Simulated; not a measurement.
# ZnS (F-43m): Li_Zn-H, q = 0, part 2 of 2

How does the lattice of ZnS (F-43m) respond to Li_Zn-H at charge 0, and which states lie at the filling edge? The model is a cell of 64 host atoms with 1 Li put on a site of the host and 1 H added.

Plane-wave PAW DFT, PBE; relaxation and single points of a defect supercell.

So far. Step 2 (Geometry, PBE): Neighbours of the added atoms: H65: S8 1.35, Li57 2.25, Zn34 3.02 Å.

### 3. Levels and charges at this geometry

Level of this step: plane-wave PAW DFT, PBE; single point of a neutral defect supercell on the structure relaxed with PBE.

The relaxed structure is kept and the sampling changed to a 2×2×2 shifted mesh. This run also reports how far each state near the gap is spread.

The sampling is now a 2×2×2 shifted mesh.

File q0.point/input.yaml:

```yaml
crystal:
  checkpoint: "../q0.relax_smeared.run"
  host: checkpoint
basis:
  ecutwfc: 420
  xc_grid: 2
hamiltonian:
  xc: pbe
kpoints:
  mp_grid: { grid: [2, 2, 2], shift: [0.5, 0.5, 0.5] }
scf:
  occupations: { method: fermi_dirac, width: 0.01 }
  max_iter: 100
output:
  forces: true
  eigenvalues: true
  charged_corrections:
    epsilon: 5.95
    static_epsilon: 9.38
    defect_position: [0.5, 0.5, 0.5]
  eigenstates: { localisation: true }
  populations: true
  band_densities: [{ bands: [v1, v1] }, { bands: [c1, c1] }]
  write_density: true
  write_potential: true
  volumetric_format: npy
checkpoint:
  read: "../q0.relax_smeared.run"
  write: "../q0.point.run"
  compress: false
  write_wavefunctions: false
  write_every: 100000
```

Started as:

```sh
$ dft run input.yaml --threads 4 --pin off --max-ram 7536MiB --backend cpu --events-out ev --progress --plain --runs-dir out
```

Numbers of over 12 decimals in the logs are rounded to 6 here.

Log:

```text
[...]
crystal.checkpoint: the structure is that of <dir>, a `relax` run, at its step 15: its result, under pbe at a charge of 0 e; 65 atoms read, 0 with a starting moment; crystal.structure_sha256 for this input is
[...]
Crystal: 65 atoms, lattice volume = 1290.420 Å³
Basis set: ecut = 420 eV, 25269 PW (Γ), exchange–correlation on 150×150×150 points (8 copies of the dense FFT grid, shifted against one another)
Bands: 349, of which v1, the nominal top of the filled ones, is band 284 counted from 1 (283 counted from 0)
Symmetry: 1 space group operations
[...]
k-points: 4 of 8 (time reversal used)
[...]
SCF iter   8: F=-132029.062392 eV  HF=-132029.062392 eV  |F-HF|=1.30e-8  |Δ(HF+E_count)|=   1.64e-7  Δρ=1.72e-6  dr2=2.68e-8  ethr=1.76e-11  ⟨swp⟩=6.2  Hψ=9210  notcnv=0
SCF 1 converged in 8 iterations: F = -132029.062392 eV  dr2 = 2.68e-8
[...]
SCF converged after 8 iterations
Free energy (F): -132029.062392 eV
[...]
Internal energy: -132029.062392 eV  (E = F + TS)
E sigma→0 (E₀):  -132029.062392 eV
Fermi energy:    6.779259 eV
[...]
--- Forces (eV/Å), atoms counted from 1 ---
  atom   1  Zn     0.00021026     0.00102506    -0.00072102
  atom   2  Zn     0.00533300     0.00100881    -0.00124338
  [... 5 atoms left out ...]
  atom   8  S     -0.03161439    -0.03127408     0.02832351
  [... 18 atoms left out ...]
  atom  27  Zn    -0.00293725     0.00109738     0.00705347
  atom  28  Zn    -0.00284071    -0.00734284    -0.00093489
  [... 2 atoms left out ...]
  atom  31  S      0.00447250    -0.00978467     0.00958069
  [... 10 atoms left out ...]
  atom  42  Zn    -0.00609962     0.00080977     0.00273930
  [... 3 atoms left out ...]
  atom  46  S     -0.00965488    -0.00920985    -0.00330429
  [... 3 atoms left out ...]
  atom  50  Zn    -0.00643050    -0.00300759    -0.00110405
  [... 2 atoms left out ...]
  atom  53  S     -0.01064641     0.00282509     0.00992055
  [... 3 atoms left out ...]
  atom  57  Li     0.00240415     0.00400291    -0.00231993
  [... 7 atoms left out ...]
  atom  65  H      0.04452028     0.04507681    -0.04373233
  max |Σ_I F_I| component: 7.76e-7 eV/Å
--- Band table (eV) ---
[...]
[... further k-points left out ...]
--- Löwdin populations: 65 sites ---
  site symbol       q [e]
     0     Zn     10.7270
     1     Zn     10.7265
  [... 5 atoms left out ...]
     7      S      6.6057
  [... 18 atoms left out ...]
    26     Zn     10.7234
    27     Zn     10.7234
  [... 2 atoms left out ...]
    30      S      7.0969
  [... 10 atoms left out ...]
    41     Zn     10.7234
  [... 3 atoms left out ...]
    45      S      7.0969
  [... 3 atoms left out ...]
    49     Zn     10.7234
  [... 2 atoms left out ...]
    52      S      7.0970
  [... 3 atoms left out ...]
    56     Li      2.3926
  [... 7 atoms left out ...]
    64      H      0.8807
  spilling = 0.010813 (of n_electrons = 568.000000)
--- Band densities, each state counted as filled ---
  window                                       electrons  max residual (eV)  cut levels
  bands: [v1, v1]                               2.000000            7.6e-10           1
  bands: [c1, c1]                               2.000000             1.3e-4           0
```

The job ended after 2.9 min (4 threads of Arm Neoverse V2, shared host; peak memory 4.6 GiB; 11 min of CPU time).

In the SCF lines HF is the Harris–Foulkes energy and dr2 the Hartree energy of the density residual, in eV; the loop may stop once dr2 is under the threshold and the program's other checks hold. Hψ counts applications of the Hamiltonian.

Under PBE at a 2×2×2 shifted mesh the largest force component on this structure is 0.05 eV/Å.

From eigenstates.tsv, first k-point; energies on the run's zero. The participation number counts the atoms that a state is spread over, of 65; bands count from 0.

```csv
spin,band,energy (eV),occupation,participation,largest share on,share
both,278,4.786,2.00,38.7,S31,0.06
both,279,4.925,2.00,43.2,S47,0.03
both,280,4.930,2.00,37.1,S53,0.07
both,281,4.930,2.00,37.1,S46,0.08
both,282,5.277,2.00,46.2,S53,0.04
both,283,5.277,2.00,46.2,S46,0.04
both,284,8.283,0.00,60.8,Zn12,0.02
both,285,8.754,0.00,57.8,S8,0.03
both,286,9.133,0.00,54.8,Li57,0.04
both,287,9.260,0.00,54.8,Zn19,0.04
both,288,9.260,0.00,54.9,Zn34,0.04
```

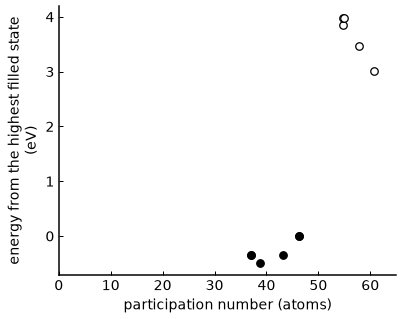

States next to the filling edge at the first k-point: energy against spread. Filled marks are occupied, open marks empty.

Under PBE at the first k-point of a 2×2×2 shifted mesh, the highest filled state is spread over 46 of 65 atoms, and the lowest empty one, 3.01 eV above it, is spread over 61 of 65 atoms.

Löwdin populations of the atoms near the centre, and their excess over far atoms of the same element, which can also hold differences between inequivalent host sites (the log counts sites from 0):

```csv
atom,distance from the centre (Å),electrons,excess
Li57,0.95,2.393,-
H65,1.30,0.881,-
S31,2.42,7.097,0.018
S46,2.42,7.097,0.018
S53,2.42,7.097,0.018
S8,2.65,6.606,-0.473
Zn27,3.85,10.723,-0.003
Zn28,3.85,10.723,-0.003
```

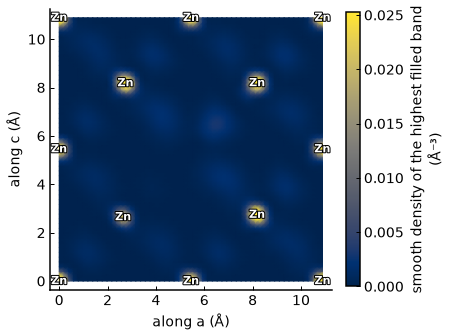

Smooth density of the highest filled band in the ac plane at fractional y = 0.500, through the centre, with atoms of Zn within 0.45 Å of it.

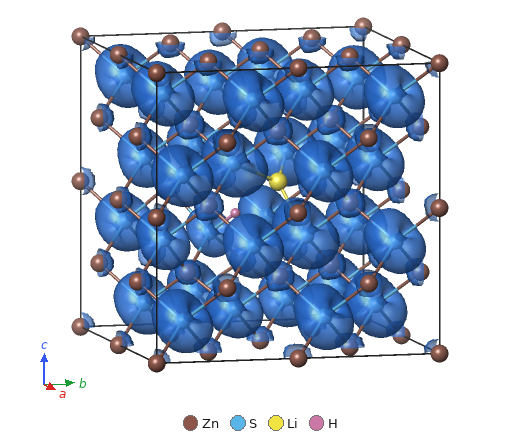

Surface of smooth density of the highest filled band = 0.0031 Å⁻³, which holds about 70 % of the integral of its size. Bonds to atoms that aren't drawn are left out.

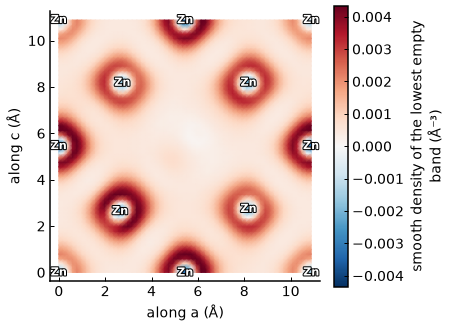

Smooth density of the lowest empty band in the ac plane at fractional y = 0.500, through the centre, with atoms of Zn within 0.45 Å of it.

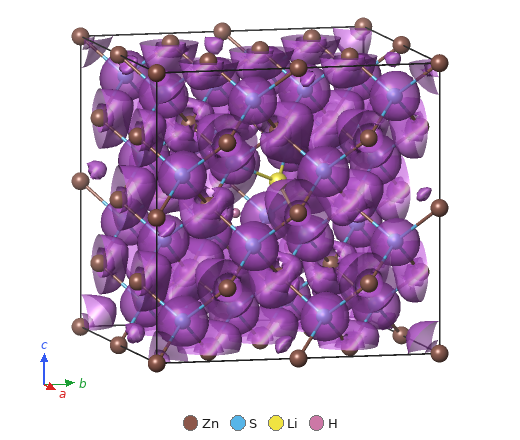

Surfaces of smooth density of the lowest empty band = ±0.0023 Å⁻³, which hold about 50 % of the integral of its size. The two colours are the two signs. Bonds to atoms that aren't drawn are left out.

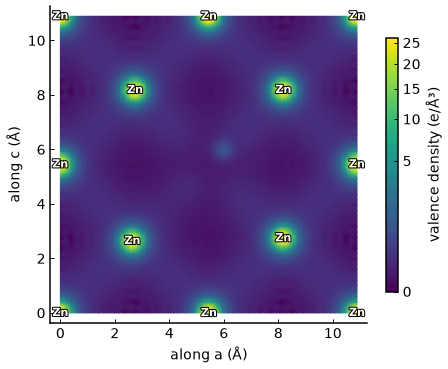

Valence density in the ac plane at fractional y = 0.500, through the centre, with atoms of Zn within 0.45 Å of it. It is the smooth field of the valence electrons, not physical close to the nuclei. The colour scale is stretched toward low values.

### 4. A twin run

The first relaxation is repeated from undisplaced atoms, with a change in its input.

File q0.try0/input.yaml:

```yaml
crystal:
  lattice:
    - [10.88705284, 0.0, 0.0]
    - [0.0, 0.0, -10.88705284]
    - [0.0, 10.88705284, 0.0]
  atoms:
    - { symbol: Zn, position: [0.0, 0.0, 0.0] }
    - { symbol: Zn, position: [0.0, 0.25, 0.25] }
[... 5 atom lines left out ...]
    - { symbol: S, position: [0.375, 0.375, 0.375] }
[... 3 atom lines left out ...]
    - { symbol: Zn, position: [0.25, 0.25, 0.5] }
[... 6 atom lines left out ...]
    - { symbol: Zn, position: [0.25, 0.5, 0.25] }
[... 8 atom lines left out ...]
    - { symbol: Zn, position: [0.25, 0.75, 0.5] }
[... 2 atom lines left out ...]
    - { symbol: S, position: [0.375, 0.625, 0.625] }
[... 2 atom lines left out ...]
    - { symbol: Zn, position: [0.5, 0.25, 0.25] }
[... 11 atom lines left out ...]
    - { symbol: S, position: [0.625, 0.375, 0.625] }
[... 3 atom lines left out ...]
    - { symbol: Zn, position: [0.5, 0.75, 0.25] }
[... 2 atom lines left out ...]
    - { symbol: S, position: [0.625, 0.625, 0.375] }
[... 3 atom lines left out ...]
    - { symbol: Li, position: [0.5, 0.5, 0.5] }
    - { symbol: Zn, position: [0.5, 0.75, 0.75] }
[... 6 atom lines left out ...]
    - { symbol: H, position: [0.448297, 0.448297, 0.448297] }
  host:
    repeats: [2, 2, 2]
    atoms:
      - { symbol: Zn, position: [0.0, 0.0, 0.0] }
      - { symbol: Zn, position: [0.0, 0.5, 0.5] }
      # ... 6 more atoms of the perfect host
basis:
  ecutwfc: 420
  xc_grid: 2
hamiltonian:
  xc: pbe
kpoints:
  mp_grid: { grid: [1, 1, 1] }
scf:
  occupations: { method: fermi_dirac, width: 0.01 }
  max_iter: 100
output:
  forces: true
  charged_corrections:
    epsilon: 5.95
    static_epsilon: 9.38
    defect_position: [0.5, 0.5, 0.5]
relax:
  f_tol: 0.01
  max_steps: 40
  escape_saddle: false
```

Log:

```text
[...]
Crystal: 65 atoms, lattice volume = 1290.420 Å³
Basis set: ecut = 420 eV, 25269 PW (Γ), exchange–correlation on 150×150×150 points (8 copies of the dense FFT grid, shifted against one another)
Bands: 349, of which v1, the nominal top of the filled ones, is band 284 counted from 1 (283 counted from 0)
Symmetry: 6 space group operations
[...]
k-points: 1
[...]
SCF iter   1: F=—  HF=-132024.348193 eV  |F-HF|=—  |Δ(HF+E_count)|=         —  Δρ=3.02e-3  dr2=3.59e-1  ethr=1.77e-3  ⟨swp⟩=6.0  Hψ=1464  notcnv=0  defer=22
[...]
SCF iter   7: F=-132024.245524 eV  HF=-132024.245524 eV  |F-HF|=1.20e-7  |Δ(HF+E_count)|=   1.64e-5  Δρ=1.21e-5  dr2=2.11e-6  ethr=4.40e-10  ⟨swp⟩=3.0  Hψ=1214  notcnv=0
SCF 1 converged in 7 iterations: F = -132024.245524 eV  dr2 = 2.11e-6
[...]
relax step   1: F+E_penalty+E_count = -132024.24552391 eV  Δ(F+E_penalty+E_count) = +0.000e0 eV  max|allowed force component| = 6.777e0 eV/Å  Δτ_max = 0.0000 Å  (7 SCF iters, dr2 threshold 2.50e-6 eV, accepted)
[...]
relax step   2: F+E_penalty+E_count = -132025.82518942 eV  Δ(F+E_penalty+E_count) = -1.580e0 eV  max|allowed force component| = 3.585e0 eV/Å  Δτ_max = 0.1421 Å  (5 SCF iters, dr2 threshold 1.00e-4 eV, accepted)
[...]
relax step   5: F+E_penalty+E_count = -132027.48963346 eV  Δ(F+E_penalty+E_count) = -2.298e-1 eV  max|allowed force component| = 1.901e-1 eV/Å  Δτ_max = 0.1978 Å  (6 SCF iters, dr2 threshold 1.00e-4 eV, accepted)
[...]
relax step  10: F+E_penalty+E_count = -132027.56469556 eV  Δ(F+E_penalty+E_count) = -1.789e-4 eV  max|allowed force component| = 2.911e-3 eV/Å  Δτ_max = 0.0156 Å  (6 SCF iters, accepted)
NSCF: frozen V_eff on 1 k-points
[...]
SCF converged after 6 iterations
Free energy (F): -132027.564696 eV
[...]
Internal energy: -132027.564696 eV  (E = F + TS)
E sigma→0 (E₀):  -132027.564696 eV
Fermi energy:    6.468974 eV
[...]
--- Forces (eV/Å), atoms counted from 1 ---
  atom   1  Zn    -0.00032081    -0.00032081     0.00032081
  atom   2  Zn    -0.00071885    -0.00036986     0.00036986
  [... 5 atoms left out ...]
  atom   8  S     -0.00213049    -0.00213049     0.00213049
  [... 3 atoms left out ...]
  atom  12  Zn     0.00047079    -0.00138212    -0.00047079
  [... 6 atoms left out ...]
  atom  19  Zn     0.00047079     0.00047079     0.00138212
  [... 11 atoms left out ...]
  atom  31  S      0.00227851     0.00126945    -0.00126945
  [... 2 atoms left out ...]
  atom  34  Zn    -0.00138212     0.00047079    -0.00047079
  [... 9 atoms left out ...]
  atom  44  Zn     0.00065514    -0.00109777     0.00001023
  [... 1 atom left out ...]
  atom  46  S      0.00126945     0.00126945    -0.00227851
  [... 6 atoms left out ...]
  atom  53  S      0.00126945     0.00227851    -0.00126945
  [... 3 atoms left out ...]
  atom  57  Li     0.00010804     0.00010804    -0.00010804
[...]
atom  65  H     -0.00178439    -0.00178439     0.00178439
  max |Σ_I F_I| component: 3.08e-6 eV/Å
--- Band table (eV) ---
[...]
--- Relaxed structure (10 steps of the walk, 9 accepted, 0 SCFs on fresh bases) ---
  F+E_penalty+E_count = -132027.56469556 eV   max|allowed force component| = 2.911e-3 eV/Å
  atoms:
    - { symbol: Zn, position: [-0.000612, -0.000612, -0.000612] }
    - { symbol: Zn, position: [-0.001576, 0.249935, 0.249935] }
[...]
- { symbol: S, position: [0.359155, 0.359155, 0.359155] }
[...]
- { symbol: Zn, position: [0.242029, 0.242029, 0.507708] }
[...]
- { symbol: Zn, position: [0.242029, 0.507708, 0.242029] }
[...]
- { symbol: S, position: [0.370628, 0.627640, 0.627640] }
[...]
- { symbol: Zn, position: [0.507708, 0.242029, 0.242029] }
    [... 9 atoms left out ...]
    - { symbol: Zn, position: [0.750805, 0.251000, 0.502148] }
    [... 1 atom left out ...]
    - { symbol: S, position: [0.627640, 0.370628, 0.627640] }
    [... 6 atoms left out ...]
    - { symbol: S, position: [0.627640, 0.627640, 0.370628] }
    [... 3 atoms left out ...]
    - { symbol: Li, position: [0.549978, 0.549978, 0.549978] }
    [... 7 atoms left out ...]
    - { symbol: H, position: [0.430740, 0.430740, 0.430740] }
```

Elapsed: 88 s, on 4 threads; peak memory 1.5 GiB; 5.6 min of CPU time.

The change under test: symmetric start. Keys that steer the run, such as step limits, occupations and the start, can differ too, as the input shows.

Step by step:

```csv
step,energy less that of the first step (eV),largest force component (eV/Å)
1,0.0000,6.7768
2,-1.5797,3.5849
3,-2.6943,1.3730
4,-3.0143,1.0783
5,-3.2441,0.1901
6,-3.2938,0.1173
7,-3.2643,0.2517
8,-3.3125,0.0556
9,-3.3190,0.0138
10,-3.3192,0.0029
```

Relaxation step 7 was tried and not accepted.

The run keeps the 6 symmetry operations that it works with, so distortions that break them were not tested.

The atoms that moved most (Å):

```csv
atom,dx,dy,dz,length
Li57,0.544,0.544,-0.544,0.942
H65,-0.191,-0.191,0.191,0.331
S8,-0.173,-0.173,0.173,0.299
Zn19,-0.087,-0.087,-0.084,0.149
Zn34,0.084,-0.087,0.087,0.149
Zn12,-0.087,0.084,0.087,0.149
S46,0.029,0.029,0.048,0.063
S53,0.029,-0.048,-0.029,0.063
```

With the change (symmetric start) the relaxation ends 0.000 eV above the first, level with it.

From the caveats of place-levels on the PBE run of this state at a 2×2×2 shifted mesh, each cut to its opening words:

- charge 0: its displacements don't fall off away from the defect: farther atoms stand 0.011 Å off the host's places

The relaxation ends 51 meV an atom lower, with a largest force component of 0.0029 eV/Å.

### 5. Outcome

* charge: 0
* total moment: none, the run has no spin polarisation
* energy gained in the first finished relaxation of this state as set up: 5.18 eV, from the start as set up
* largest displacement from the places given at the start: 0.94 Å
* atoms nearest to the centre: Li 0.95, H 1.30, S 2.42, S 2.42, S 2.42, S 2.65 Å
* highest filled state at the first k-point: spread over 46 of 65 atoms
* lowest empty state at the first k-point: 3.01 eV above it, spread over 61 of 65 atoms

In words: At charge 0 the cell relaxes by 5.18 eV from its start (a figure that depends in part on that start) in its first finished relaxation; after the last one (PBE) atoms stand up to 0.94 Å from the places given at the start; at the first k-point the highest filled state is spread over 46 of 65 atoms and the lowest empty one lies 3.01 eV above it. place-levels (PBE) holds charge 0 at 0 μB. The energy fell by 5.181 eV from the randomly displaced start; against the sites as typed, Li57 ends farthest off, by 0.94 Å, once the mean shift is taken out. With the change (symmetric start) the relaxation ends 0.000 eV above the first, level with it. Keep in mind: PBE makes the gap too small and tends to spread out bound carriers.

[Logs are printed without paths, hosts, clocks, repeated set-up lines and the standing remarks that a program may print on its own settings, such as how far it seeks lower states.]

[Hosts, paths, dates, database ids (printed as entryN), source tags and the programs' standing remarks are cut or masked in the printed files.]

[A defect's name tells the site on which it was built; relaxed atoms can leave that site.]

[For some hosts the program warned that the k-mesh of the response run may be too coarse for force constants and the static dielectric constant; such warnings are not shown here.]
